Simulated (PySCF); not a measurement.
# ZrCl₄: electronic structure in real space

For ZrCl₄, the scripts below analyse its density (charges, bond critical points, surface potential), see where an electron leaves and enters, compute its lowest excited states, localise its valence orbitals and measure its response to a uniform field.

Program: PySCF 2.14.0. Level of theory: levels as typed in each script, gas phase, geometry from GFN2-xTB. These are calculated values, not measurements.

## (1) Starting geometry

SMILES `Cl[Zr](Cl)(Cl)Cl`, 5 atoms, charge 0, spin multiplicity 1.

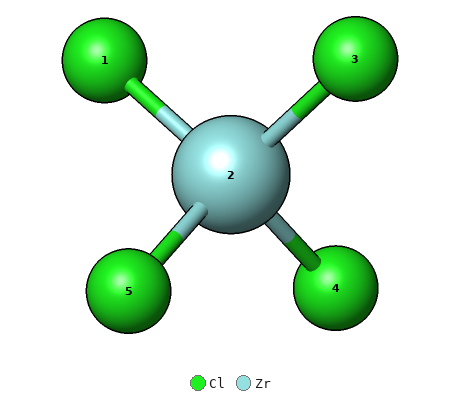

The structure; chlorine green, zirconium light teal; atoms are numbered from 1 in the order of the file.

Coordinates:

```xyz
5
Cl4Zr
Cl   -1.2732    1.2996   -1.3254
Zr   -0.0008    0.0001   -0.0004
Cl    1.2741    1.2993    1.3262
Cl    1.3275   -1.2994   -1.2725
Cl   -1.3265   -1.2998    1.2725
```

## (2) Density, bond paths and surface potential (PBE0/def2-svpd)

input.py reads:

```python
import numpy as np
from pyscf import gto, scf, dft
from pyscf.scf import atom_ks, atom_hf
from scipy.linalg import block_diag

def solve(mol, dm0=None, hcore=None):
    mf = (dft.UKS if mol.spin else dft.RKS)(mol, xc='pbe0')
    mf.grids.level = 3
    mf = mf.density_fit(auxbasis='def2-universal-jkfit')
    mf.conv_tol, mf.max_cycle = 1e-8, 80
    if hcore is not None:
        mf.get_hcore = lambda *args: hcore
    mf.kernel(dm0)
    if not mf.converged:
        mf = mf.newton().run(mf.mo_coeff, mf.mo_occ, max_cycle=30)
    assert mf.converged, 'SCF not converged'
    return mf

mol = gto.M(atom='''
Cl    -1.27325     1.29961    -1.32538
Zr    -0.00076     0.00012    -0.00036
Cl     1.27407     1.29930     1.32618
Cl     1.32746    -1.29937    -1.27249
Cl    -1.32649    -1.29981     1.27254
''', basis='def2-svpd', ecp={'Zr': 'def2-svpd'}, charge=0, spin=0, verbose=4)
mf = solve(mol)
mf.analyze()
# spherically averaged free atoms, for the promolecule
atom_ks.AtomSphAverageRKS.init_guess_by_vsap = lambda self, mol=None: self.init_guess_by_minao(mol)  # core potentials
atm = atom_ks.get_atm_nrks(mol, xc='pbe0')
pro = block_diag(*[(atm[a[0]][2] * atm[a[0]][3]) @ atm[a[0]][2].T for a in mol._atom])
np.savez('result.npz', e=mf.e_tot, c=mf.mo_coeff, occ=mf.mo_occ, eps=mf.mo_energy, pro=pro, dip=mf.dip_moment(verbose=0), s2=mf.spin_square()[0])
```

Started as:

```sh
$ OMP_NUM_THREADS=1 python input.py
```

Standard output:

```text
[ENV] PYSCF_TMPDIR <dir>
[ENV] PYSCF_MAX_MEMORY 1650
[INPUT] verbose = 4
[INPUT] num. atoms = 5
[INPUT] num. electrons = 80
[INPUT] charge = 0
[INPUT] spin (= nelec alpha-beta = 2S) = 0
[INPUT] symmetry False subgroup None
[INPUT] Mole.unit = angstrom
[INPUT] Symbol           X                Y                Z      unit          X                Y                Z       unit  Magmom
[INPUT]  1 Cl    -1.273250000000   1.299610000000  -1.325380000000 AA   -2.406093788102   2.455906968746  -2.504605210976 Bohr   0.0
[INPUT]  2 Zr    -0.000760000000   0.000120000000  -0.000360000000 AA   -0.001436191855   0.000226767135  -0.000680301405 Bohr   0.0
[INPUT]  3 Cl     1.274070000000   1.299300000000   1.326180000000 AA    2.407643363525   2.455321153647   2.506116991876 Bohr   0.0
[INPUT]  4 Cl     1.327460000000  -1.299370000000  -1.272490000000 AA    2.508535841315  -2.455453434476  -2.404657596248 Bohr   0.0
[INPUT]  5 Cl    -1.326490000000  -1.299810000000   1.272540000000 AA   -2.506702806974  -2.456284913971   2.404752082554 Bohr   0.0

nuclear repulsion = 441.378160093316
number of shells = 56
number of NR pGTOs = 240
number of NR cGTOs = 142
basis = def2-svpd
ecp = {'Zr': 'def2-svpd'}

******** <class 'pyscf.df.df_jk.DFRKS'> ********
method = DFRKS
initial guess = minao
damping factor = 0
level_shift factor = 0
DIIS = <class 'pyscf.scf.diis.CDIIS'>
diis_start_cycle = 1
diis_space = 8
diis_damp = 0
SCF conv_tol = 1e-08
SCF conv_tol_grad = None
SCF max_cycles = 80
direct_scf = False
XC library pyscf.dft.libxc version 7.0.0
    S. Lehtola, C. Steigemann, M. J.T. Oliveira, and M. A.L. Marques.,  SoftwareX 7, 1–5 (2018)
XC functionals = pbe0
    C. Adamo and V. Barone.,  J. Chem. Phys. 110, 6158 (1999)
    M. Ernzerhof and G. E. Scuseria.,  J. Chem. Phys. 110, 5029 (1999)
radial grids:
    Treutler-Ahlrichs [JCP 102, 346 (1995); DOI:10.1063/1.469408] (M4) radial grids

becke partition: Becke, JCP 88, 2547 (1988); DOI:10.1063/1.454033
pruning grids: <function nwchem_prune at 0x7e538e467600>
grids dens level: 3
symmetrized grids: False
atomic radii adjust function: <function treutler_atomic_radii_adjust at 0x7e538e467ba0>
small_rho_cutoff = 0
Set gradient conv threshold to 0.0001
Initial guess from minao.
tot grids = 97912
******** <class 'pyscf.df.df.DF'> ********
auxbasis = def2-universal-jkfit
init E= -1881.17455272724
  HOMO = -0.549473990203157  LUMO = -0.413554383958978  gap/eV = 3.69856
cycle= 1 E= -1886.26147154659  delta_E= -5.09  |g|= 1.69  |ddm|= 4.91
  HOMO = -0.270776693342221  LUMO = 0.0183266427958376  gap/eV = 7.86690
cycle= 2 E= -1885.58331506247  delta_E= 0.678  |g|= 2.09  |ddm|= 4.37
  HOMO = -0.35347354723093  LUMO = -0.0771594268307209  gap/eV = 7.51889
cycle= 3 E= -1886.99246552642  delta_E= -1.41  |g|= 0.16  |ddm|= 2.63
  HOMO = -0.362333798291917  LUMO = -0.0951423841418509  gap/eV = 7.27065
cycle= 4 E= -1886.99852641602  delta_E= -0.00606  |g|= 0.0457  |ddm|= 0.379
  HOMO = -0.362320420801355  LUMO = -0.0888953616073066  gap/eV = 7.44027
cycle= 5 E= -1886.9990711767  delta_E= -0.000545  |g|= 0.00814  |ddm|= 0.0808
  HOMO = -0.361370574276802  LUMO = -0.0885090825435354  gap/eV = 7.42494
cycle= 6 E= -1886.99908675548  delta_E= -1.56e-05  |g|= 0.002  |ddm|= 0.0101
  HOMO = -0.361501003842496  LUMO = -0.0887458045535854  gap/eV = 7.42205
cycle= 7 E= -1886.99908791783  delta_E= -1.16e-06  |g|= 0.000268  |ddm|= 0.00285
  HOMO = -0.361513602790408  LUMO = -0.0887773447590418  gap/eV = 7.42153
cycle= 8 E= -1886.99908793996  delta_E= -2.21e-08  |g|= 5.93e-05  |ddm|= 0.000432
  HOMO = -0.36151007366314  LUMO = -0.0887744414849081  gap/eV = 7.42151
cycle= 9 E= -1886.99908794086  delta_E= -8.98e-10  |g|= 2.42e-05  |ddm|= 7.25e-05
  HOMO = -0.361510970453524  LUMO = -0.0887664476909641  gap/eV = 7.42176
Extra cycle  E= -1886.99908794033  delta_E= 5.24e-10  |g|= 4.88e-05  |ddm|= 8.35e-05
converged SCF energy = -1886.99908794033
**** SCF Summaries ****
Total Energy =                       -1886.999087940333084
Nuclear Repulsion Energy =             441.378160093316069
One-electron Energy =                -3499.479159047175017
Two-electron Energy =                 1171.101911013525978
Two-electron Coulomb Energy =         1289.503842692216267
DFT Exchange-Correlation Energy =     -118.401931678690303
HOMO-LUMO gap [eV] =                     7.421756493732699
**** MO energy ****
MO #1   energy= -101.709320780736  occ= 2
MO #2   energy= -101.70920125995   occ= 2
MO #3   energy= -101.709097704225  occ= 2
MO #4   energy= -101.709049272787  occ= 2
MO #5   energy= -9.55955356803378  occ= 2
MO #6   energy= -9.55941379424066  occ= 2
MO #7   energy= -9.55929277653223  occ= 2
MO #8   energy= -9.55923634667456  occ= 2
MO #9   energy= -7.29581679580966  occ= 2
MO #10  energy= -7.29568087286242  occ= 2
MO #11  energy= -7.2955630938518   occ= 2
MO #12  energy= -7.29550837500034  occ= 2
MO #13  energy= -7.29370364626791  occ= 2
MO #14  energy= -7.29370247604372  occ= 2
MO #15  energy= -7.293565396602    occ= 2
MO #16  energy= -7.29356020321651  occ= 2
MO #17  energy= -7.29344571803291  occ= 2
MO #18  energy= -7.29343844059184  occ= 2
MO #19  energy= -7.29338335448078  occ= 2
MO #20  energy= -7.29338013405547  occ= 2
MO #21  energy= -2.223536941456    occ= 2
MO #22  energy= -1.35458817365481  occ= 2
MO #23  energy= -1.35451936926677  occ= 2
MO #24  energy= -1.35446076635241  occ= 2
MO #25  energy= -0.862302357329185 occ= 2
MO #26  energy= -0.848783080408478 occ= 2
MO #27  energy= -0.848626863230634 occ= 2
MO #28  energy= -0.848542568053118 occ= 2
MO #29  energy= -0.42391343023073  occ= 2
MO #30  energy= -0.420629487863274 occ= 2
MO #31  energy= -0.420477158688243 occ= 2
MO #32  energy= -0.420431527102417 occ= 2
MO #33  energy= -0.406801950841398 occ= 2
MO #34  energy= -0.406749241591105 occ= 2
MO #35  energy= -0.382091692610894 occ= 2
MO #36  energy= -0.382066064950271 occ= 2
MO #37  energy= -0.381998006277782 occ= 2
MO #38  energy= -0.361665919634662 occ= 2
MO #39  energy= -0.361616613190152 occ= 2
MO #40  energy= -0.361510970453524 occ= 2
MO #41  energy= -0.0887664476909641 occ= 0
MO #42  energy= -0.0887360195460488 occ= 0
MO #43  energy= -0.0545819546884943 occ= 0
MO #44  energy= -0.0545103819504747 occ= 0
MO #45  energy= -0.0544561233332646 occ= 0
MO #46  energy= -0.0161011355683058 occ= 0
MO #47  energy= 0.0269291184540783 occ= 0
MO #48  energy= 0.0269403714026677 occ= 0
MO #49  energy= 0.0269442477321072 occ= 0
MO #50  energy= 0.0847375546270271 occ= 0
MO #51  energy= 0.0847457108469855 occ= 0
MO #52  energy= 0.0847499081433735 occ= 0
MO #53  energy= 0.0849283446516727 occ= 0
MO #54  energy= 0.0849475581180673 occ= 0
MO #55  energy= 0.085147480846133  occ= 0
MO #56  energy= 0.125517185287009  occ= 0
MO #57  energy= 0.125527527916577  occ= 0
MO #58  energy= 0.125546080838325  occ= 0
MO #59  energy= 0.133922284690922  occ= 0
MO #60  energy= 0.136297145359459  occ= 0
MO #61  energy= 0.136315025747117  occ= 0
MO #62  energy= 0.136349090533304  occ= 0
MO #63  energy= 0.177957971098788  occ= 0
MO #64  energy= 0.178034117923352  occ= 0
...
pop of  2 Cl 5s           0.00264
pop of  2 Cl 2px          1.99993
pop of  2 Cl 2py          1.99993
pop of  2 Cl 2pz          1.99993
pop of  2 Cl 3px          1.86429
pop of  2 Cl 3py          1.86164
pop of  2 Cl 3pz          1.81655
pop of  2 Cl 4px          0.00521
pop of  2 Cl 4py          0.00528
pop of  2 Cl 4pz          0.00571
pop of  2 Cl 5px          0.00431
pop of  2 Cl 5py          0.00445
pop of  2 Cl 5pz          0.00356
pop of  2 Cl 3dxy         0.00545
pop of  2 Cl 3dyz         0.00849
pop of  2 Cl 3dz^2        0.00519
pop of  2 Cl 3dxz         0.00833
pop of  2 Cl 3dx2-y2      0.00753
pop of  2 Cl 4dxy         0.00303
pop of  2 Cl 4dyz         0.00663
pop of  2 Cl 4dz^2        0.00435
pop of  2 Cl 4dxz         0.00649
pop of  2 Cl 4dx2-y2      0.00878
pop of  3 Cl 1s           2.00000
pop of  3 Cl 2s           1.99985
pop of  3 Cl 3s           1.92259
pop of  3 Cl 4s           0.01045
pop of  3 Cl 5s           0.00264
pop of  3 Cl 2px          1.99993
pop of  3 Cl 2py          1.99993
pop of  3 Cl 2pz          1.99993
pop of  3 Cl 3px          1.85872
pop of  3 Cl 3py          1.86225
pop of  3 Cl 3pz          1.82318
pop of  3 Cl 4px          0.00531
pop of  3 Cl 4py          0.00522
pop of  3 Cl 4pz          0.00562
pop of  3 Cl 5px          0.00470
pop of  3 Cl 5py          0.00452
pop of  3 Cl 5pz          0.00337
pop of  3 Cl 3dxy         0.00588
pop of  3 Cl 3dyz         0.00829
pop of  3 Cl 3dz^2        0.00483
pop of  3 Cl 3dxz         0.00850
pop of  3 Cl 3dx2-y2      0.00780
pop of  3 Cl 4dxy         0.00323
pop of  3 Cl 4dyz         0.00651
pop of  3 Cl 4dz^2        0.00391
pop of  3 Cl 4dxz         0.00669
pop of  3 Cl 4dx2-y2      0.00900
pop of  4 Cl 1s           2.00000
pop of  4 Cl 2s           1.99985
pop of  4 Cl 3s           1.92255
pop of  4 Cl 4s           0.01047
pop of  4 Cl 5s           0.00264
pop of  4 Cl 2px          1.99993
pop of  4 Cl 2py          1.99993
pop of  4 Cl 2pz          1.99993
pop of  4 Cl 3px          1.85897
pop of  4 Cl 3py          1.86199
pop of  4 Cl 3pz          1.82281
pop of  4 Cl 4px          0.00531
pop of  4 Cl 4py          0.00523
pop of  4 Cl 4pz          0.00563
pop of  4 Cl 5px          0.00469
pop of  4 Cl 5py          0.00453
pop of  4 Cl 5pz          0.00337
pop of  4 Cl 3dxy         0.00587
pop of  4 Cl 3dyz         0.00831
pop of  4 Cl 3dz^2        0.00485
pop of  4 Cl 3dxz         0.00850
pop of  4 Cl 3dx2-y2      0.00781
pop of  4 Cl 4dxy         0.00322
pop of  4 Cl 4dyz         0.00652
pop of  4 Cl 4dz^2        0.00392
pop of  4 Cl 4dxz         0.00668
pop of  4 Cl 4dx2-y2      0.00900
 ** Mulliken atomic charges  **
charge of    0Cl =     -0.57109
charge of    1Zr =      2.28846
charge of    2Cl =     -0.57200
charge of    3Cl =     -0.57286
charge of    4Cl =     -0.57251
Dipole moment(X, Y, Z, Debye): -0.01324,  0.00241, -0.00626
Spherically averaged atomic KS for {'Cl', 'Zr'}

******** <class 'pyscf.scf.atom_ks.AtomSphAverageRKS'> ********
method = AtomSphAverageRKS
initial guess = vsap
damping factor = 0
level_shift factor = 0
diis_start_cycle = 1
diis_space = 12
SCF conv_tol = 1e-09
SCF conv_tol_grad = None
SCF max_cycles = 50
direct_scf = True
direct_scf_tol = 1e-13
XC library pyscf.dft.libxc version 7.0.0
    S. Lehtola, C. Steigemann, M. J.T. Oliveira, and M. A.L. Marques.,  SoftwareX 7, 1–5 (2018)
XC functionals = pbe0
    C. Adamo and V. Barone.,  J. Chem. Phys. 110, 6158 (1999)
    M. Ernzerhof and G. E. Scuseria.,  J. Chem. Phys. 110, 5029 (1999)
radial grids:
    Treutler-Ahlrichs [JCP 102, 346 (1995); DOI:10.1063/1.469408] (M4) radial grids

becke partition: Becke, JCP 88, 2547 (1988); DOI:10.1063/1.454033
pruning grids: <function nwchem_prune at 0x7e538e467600>
grids dens level: 3
symmetrized grids: False
atomic radii adjust function: <function treutler_atomic_radii_adjust at 0x7e538e467ba0>
User specified grid scheme (100, 434)
small_rho_cutoff = 0
Set gradient conv threshold to 3.16228e-05
tot grids = 23744
init E= -18.3793277495623
cycle= 1 E= -18.4116419903817  delta_E= -0.0323  |g|=    0  |ddm|= 0.147
cycle= 2 E= -18.4116555283081  delta_E= -1.35e-05  |g|=    0  |ddm|= 0.00856
cycle= 3 E= -18.4116559357944  delta_E= -4.07e-07  |g|=    0  |ddm|= 0.00326
cycle= 4 E= -18.4116561425483  delta_E= -2.07e-07  |g|=    0  |ddm|= 0.00166
cycle= 5 E= -18.411656160823  delta_E= -1.83e-08  |g|=    0  |ddm|= 0.000712
cycle= 6 E= -18.4116561720916  delta_E= -1.13e-08  |g|=    0  |ddm|= 0.000356
cycle= 7 E= -18.4116561729953  delta_E= -9.04e-10  |g|=    0  |ddm|= 5.25e-05
Extra cycle  E= -18.4116561730662  delta_E= -7.09e-11  |g|=    0  |ddm|= 4.46e-05
Atomic HF for atom  Cl  converged. SCF energy = -18.4116561730662

******** <class 'pyscf.scf.atom_ks.AtomSphAverageRKS'> ********
method = AtomSphAverageRKS
initial guess = vsap
damping factor = 0
level_shift factor = 0
diis_start_cycle = 1
diis_space = 12
SCF conv_tol = 1e-09
SCF conv_tol_grad = None
SCF max_cycles = 50
direct_scf = True
direct_scf_tol = 1e-13
XC library pyscf.dft.libxc version 7.0.0
    S. Lehtola, C. Steigemann, M. J.T. Oliveira, and M. A.L. Marques.,  SoftwareX 7, 1–5 (2018)
XC functionals = pbe0
    C. Adamo and V. Barone.,  J. Chem. Phys. 110, 6158 (1999)
    M. Ernzerhof and G. E. Scuseria.,  J. Chem. Phys. 110, 5029 (1999)
radial grids:
    Treutler-Ahlrichs [JCP 102, 346 (1995); DOI:10.1063/1.469408] (M4) radial grids

becke partition: Becke, JCP 88, 2547 (1988); DOI:10.1063/1.454033
pruning grids: <function nwchem_prune at 0x7e538e467600>
grids dens level: 3
symmetrized grids: False
atomic radii adjust function: <function treutler_atomic_radii_adjust at 0x7e538e467ba0>
User specified grid scheme (100, 434)
small_rho_cutoff = 0
Set gradient conv threshold to 3.16228e-05
tot grids = 23792
init E= 400.604207093977
cycle= 1 E= 394.711492670194  delta_E= -5.89  |g|=    0  |ddm|= 2.84
cycle= 2 E= 394.680292742421  delta_E= -0.0312  |g|=    0  |ddm|= 2.79
cycle= 3 E= 394.619925299262  delta_E= -0.0604  |g|=    0  |ddm|= 1.07
cycle= 4 E= 394.619284264844  delta_E= -0.000641  |g|=    0  |ddm|= 0.345
cycle= 5 E= 394.618375730774  delta_E= -0.000909  |g|=    0  |ddm|= 0.143
cycle= 6 E= 394.618365771888  delta_E= -9.96e-06  |g|=    0  |ddm|= 0.0397
cycle= 7 E= 394.618352116347  delta_E= -1.37e-05  |g|=    0  |ddm|= 0.018
cycle= 8 E= 394.618351973972  delta_E= -1.42e-07  |g|=    0  |ddm|= 0.00458
cycle= 9 E= 394.618351778791  delta_E= -1.95e-07  |g|=    0  |ddm|= 0.00216
cycle= 10 E= 394.618351776799  delta_E= -1.99e-09  |g|=    0  |ddm|= 0.000531
cycle= 11 E= 394.61835177403  delta_E= -2.77e-09  |g|=    0  |ddm|= 0.000199
cycle= 12 E= 394.618351774002  delta_E= -2.77e-11  |g|=    0  |ddm|= 1.47e-05
Extra cycle  E= 394.618351774001  delta_E= -1.82e-12  |g|=    0  |ddm|= 1.48e-05
Atomic HF for atom  Zr  converged. SCF energy = 394.618351774001
```

Wall time 12 s (1 thread of AMD EPYC 7R43 (Zen 3), shared host); peak memory 0.56 GiB.

The free atoms at the end serve only for the promolecule density; their printed energies are not used.

## (3) What the saved matrices give

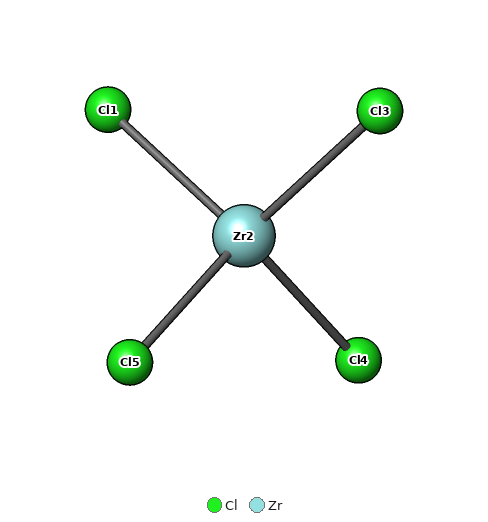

Deformation density (molecule less spherical, spin-averaged free atoms at the same positions), surfaces at ±0.3 e/Å³; yellow: gain, teal: loss.

> Describe the bonding that the map shows.

Cl1–Zr2, Zr2–Cl5, Zr2–Cl4 and Zr2–Cl3: +0.10 e/Å³ at the bond critical point (bond length 2.25 Å). In all, 1.2 electrons are displaced relative to the promolecule. A small or negative value marks a very polar bond or one between electron-rich atoms, whose free-atom densities already overlap strongly.

> Where do the Hirshfeld charges lie?

The highest Hirshfeld charge is on Zr2 (+0.56 e), the lowest on Cl1, Cl3, Cl4 and Cl5 (−0.14 e).

```tsv
atom	charge (e)
Cl1	−0.14
Zr2	+0.56
Cl3	−0.14
Cl4	−0.14
Cl5	−0.14
```

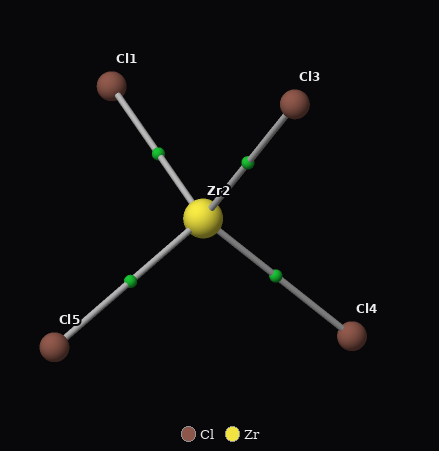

Molecular graph of the electron density (QTAIM): bond paths, bond critical points (green), ring points (magenta, if any); weak paths are dashed.

> How many critical points of each kind are there, and does the count close?

5 nuclei, 4 bond, 0 ring and 0 cage critical points: 5 − 4 + 0 − 0 = 1, as the Poincaré–Hopf relation requires.

> Give the properties at the bond critical points.

| bond | length (Å) | ρ (a.u.) | ∇²ρ (a.u.) | ε | H (a.u.) |
| --- | --- | --- | --- | --- | --- |
| Cl1–Zr2 (×4) | 2.250 | 0.104 | +0.28 | 0.00 | −0.031 |

> What kind of interaction is Cl1–Zr2?

Polar or intermediate (positive Laplacian, negative energy density H): ρ = 0.104, ∇²ρ = +0.28, H = −0.031 a.u.

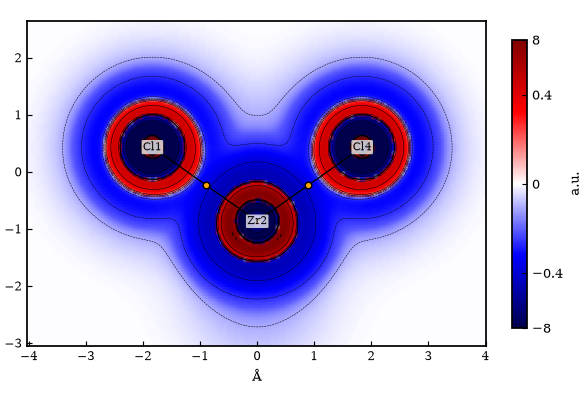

Negative Laplacian of the density (−∇²ρ) in the plane of Cl1, Zr2 and Cl4 (red positive, blue negative, colour scale in a.u., logarithmic beyond ±0.04), with bond paths and bond critical points (dots).

> At which bond critical points in this plane is charge locally concentrated, and at which depleted?

At none is it concentrated. Depleted (∇²ρ > 0): Cl1–Zr2 and Zr2–Cl4 (+0.28 a.u., H = −0.031).

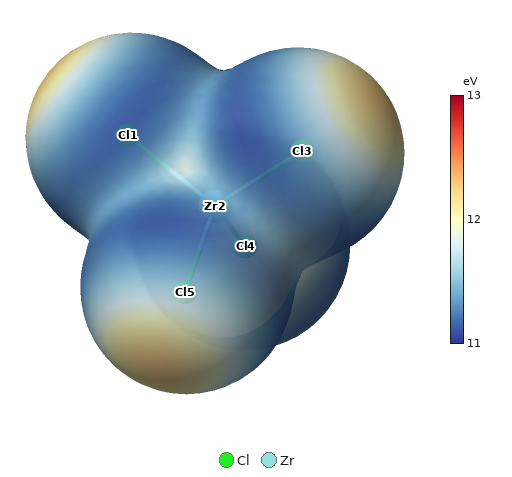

Average local ionisation energy on the surface of electron density 0.001 a.u.

> Where are the most loosely bound electrons on this surface?

The lowest local ionisation energy is 11.1 eV, 2.1 Å from Cl4, and at symmetry-equivalent points. For comparison, the highest occupied orbital lies at −9.8 eV.

> What volume does the surface enclose, and what is the dipole moment?

About 153 Å³; the dipole moment is 0.0 D.

(Continued in part 2 of 4.)
